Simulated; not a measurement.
System: LaBi.

Input file:

```
crystal:
  lattice:
    - [0.0, 3.2825, 3.2825]
    - [3.2825, 0.0, 3.2825]
    - [3.2825, 3.2825, 0.0]
  atoms:
    - { symbol: Bi, position: [0.5, 0.5, 0.5] }
    - { symbol: La, position: [0.0, 0.0, 0.0] }
hamiltonian:
  xc: pbe
  pseudopotentials: { kind: paw }
kpoints:
  mp_grid: { grid: [7, 7, 7] }
scf:
  occupations: { method: gaussian, width: 0.027 }
output:
  forces: true
  stress: true
  eigenvalues: true
  write_density: true
  write_potential: true
  elf: true
  volumetric_format: npy
```

Command:

```sh
dft run input.yaml --threads 2 --pin off --max-ram 5632MiB --backend cpu --events-out ev --progress --plain --runs-dir out
```

Below, planes, directions and counts refer to the conventional cell (a = 6.57 Å, b = 6.57 Å, c = 6.57 Å, α = 90.00°, β = 90.00°, γ = 90.00°).

Space group Fm-3m; computed pressure about 2 GPa in this cell.

These are results of Kohn-Sham DFT of a periodic cell, PBE, built-in PAW, not measurements.

Question: What can the converged valence pseudo-density and electron localisation function tell about the bonding?

Answer: La–Bi (3.28 Å): the density is about 0.2 e/Å³ at the midpoint; the ELF peaks at about 0.50 in the valence shell of Bi, 1.3 Å from its nucleus, and drops to about 0.20 between the two atoms (no shared electron pair shows on this line).

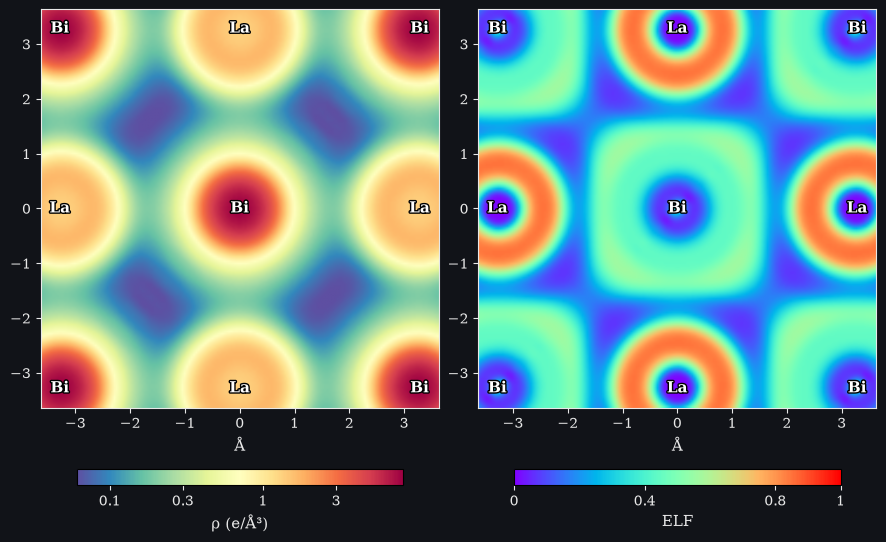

Computed valence pseudo-density and electron localisation function on the (010) plane of the conventional cell, in this order. 

In a PAW calculation such maps are meaningful between the atoms, not at the nuclei.

Time and hardware: the PBE single point behind this (2 atoms in its input) took 0.7 s of wall time on 2 threads of Intel Xeon 6975P-C (Granite Rapids), with a peak memory of 0.42 GiB. The host was shared with other jobs. The program was a development build.
